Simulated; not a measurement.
# C₃H₉As: single-point calculation

C₃H₉As, computed with RKS PBE0-D4/def2-TZVP.

The geometry comes from this level: B3LYP-D4/def2-SVP.

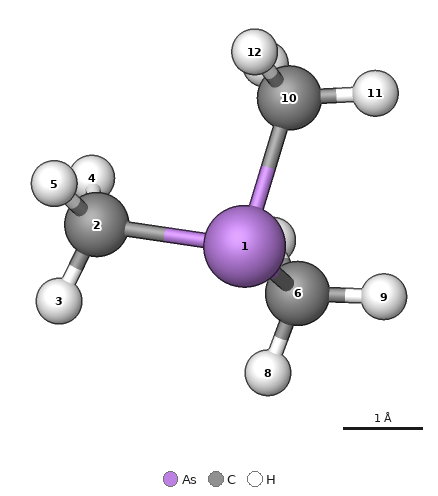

**Figure 1.** The structure as given in the input (ball-and-stick view, seen at a tilt; atoms are numbered from 1 in the order of the input).

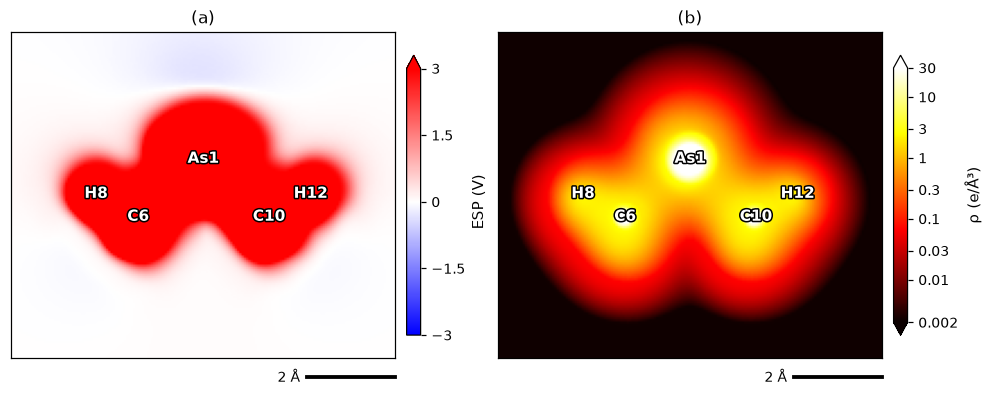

**Figure 2.** (a) electrostatic potential; (b) electron density on the plane of atoms C6, As1 and C10. The section cuts through As, C and H sites. C–As (1.98 Å): ρ is about 0.9 e/Å³ halfway. C–H (1.10 Å): ρ is about 1.9 e/Å³ halfway.

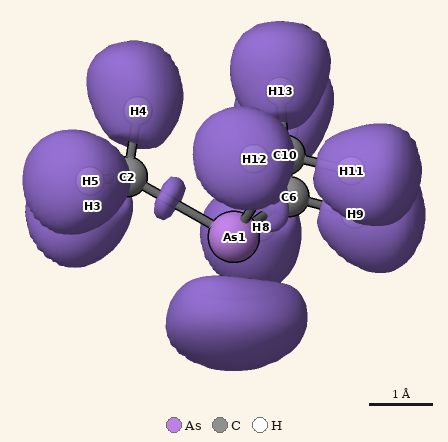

**Figure 3.** Isosurface of the electron localisation function at 0.85 (purple), seen from the side. Core shells and regions of very low density are left out. Values along some short contacts: C–As (1.98 Å): the ELF peaks at about 0.90 between the atoms, which marks localised, shared-pair bonding.

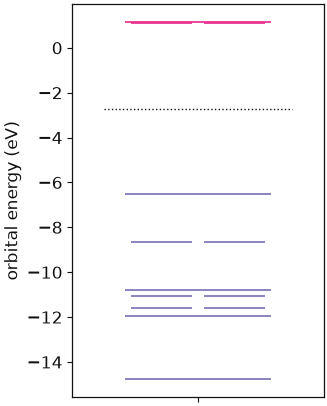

**Figure 4.** Orbital energies near the frontier; the dotted line parts filled from empty levels, and levels within 0.02 eV of each other stand side by side. Highest filled −6.52 eV, lowest empty 1.10 eV, 7.62 eV apart.

The input and output of the run follow.

The input
```yaml
crystal:
  periodic: [false, false, false]
  atoms:
    - {symbol: As, position_ang: [0.003058, 0.002678, 1.048863]}
    - {symbol: C, position_ang: [1.713080, -0.007332, 0.042425]}
    - {symbol: H, position_ang: [2.301683, 0.882385, 0.313166]}
    - {symbol: H, position_ang: [1.540723, -0.009074, -1.045308]}
    - {symbol: H, position_ang: [2.293649, -0.901058, 0.317280]}
    - {symbol: C, position_ang: [-0.849892, 1.487261, 0.046096]}
    - {symbol: H, position_ang: [-0.769419, 1.337362, -1.041995]}
    - {symbol: H, position_ang: [-0.364344, 2.437268, 0.316432]}
    - {symbol: H, position_ang: [-1.912893, 1.552551, 0.323801]}
    - {symbol: C, position_ang: [-0.862774, -1.479567, 0.053712]}
    - {symbol: H, position_ang: [-1.926430, -1.533811, 0.331291]}
    - {symbol: H, position_ang: [-0.385890, -2.432428, 0.329371]}
    - {symbol: H, position_ang: [-0.780540, -1.336246, -1.035134]}
basis:
  gaussian: {orbitals: def2-TZVP, initial_orbitals: start.molden}
hamiltonian: {xc: pbe0, dispersion: d4}
scf: {omitted_lower_state_checks: [starts]}
output: {orbitals: {seedname: orbitals}}
```

Launched with:
```bash
dft run in.yaml --threads 2 --pin off --events-out ev --progress --plain --max-ram 4352MiB
```

Output
```
Functional definition: PBE0
  name "PBE0"
  cite "Adamo & Barone, J. Chem. Phys. 110, 6158 (1999) doi:10.1063/1.478522"
  cite "Perdew, Burke & Ernzerhof, Phys. Rev. Lett. 77, 3865 (1996) doi:10.1103/PhysRevLett.77.3865"
  parent pbe
  parameter a = 0.25
  parameter kappa = 0.804
  parameter beta = 0.06672455060314922
  exchange = (1 - a)*pbe_x(kappa = kappa, mu = beta*pi^2/3) + a*exact_x
  correlation = pbe_c(beta = beta)
these checks for a lower state are left out or cut short: starts
1359 factors; their error is unknown
mean field evaluation 1: about -64087.0220 eV, gradient 1.3e2 eV
mean field evaluation 2: about -64088.9567 eV, gradient 2.7e0 eV
mean field evaluation 4: about -64089.2094 eV, gradient 5.3e-1 eV
mean field evaluation 8: about -64089.2097 eV, gradient 1.7e-5 eV
mean field -64089.20969018 eV, -2355.2350148877 hartree, gradient 1.7e-5 eV, S^2 0.000000; 0 other end points of the search recorded, 0 dependent functions left out
reference -64089.20972253 eV, -2355.2350160763 hartree; 30, 30 occupied and 165, 165 virtual orbitals, 1359 factors
Total energy: -64089.42978331 eV, -2355.2431031609 hartree
Checks for a lower state left out: starts
```

Results in brief

- outcome: converged
- total energy: −64089.4298 eV
- mean-field energy: −64089.2097 eV
- dispersion energy: −0.2201 eV
- SCF solution under orbital rotations: stable
- HOMO: −6.52 eV
- LUMO: 1.10 eV
- hardware: 2 threads of Intel Xeon @ 2.90GHz, 163 GiB of memory available, shared host
- wall time: 3.5 s (CPU time 6.7 s)
- peak memory: 0.5 GiB
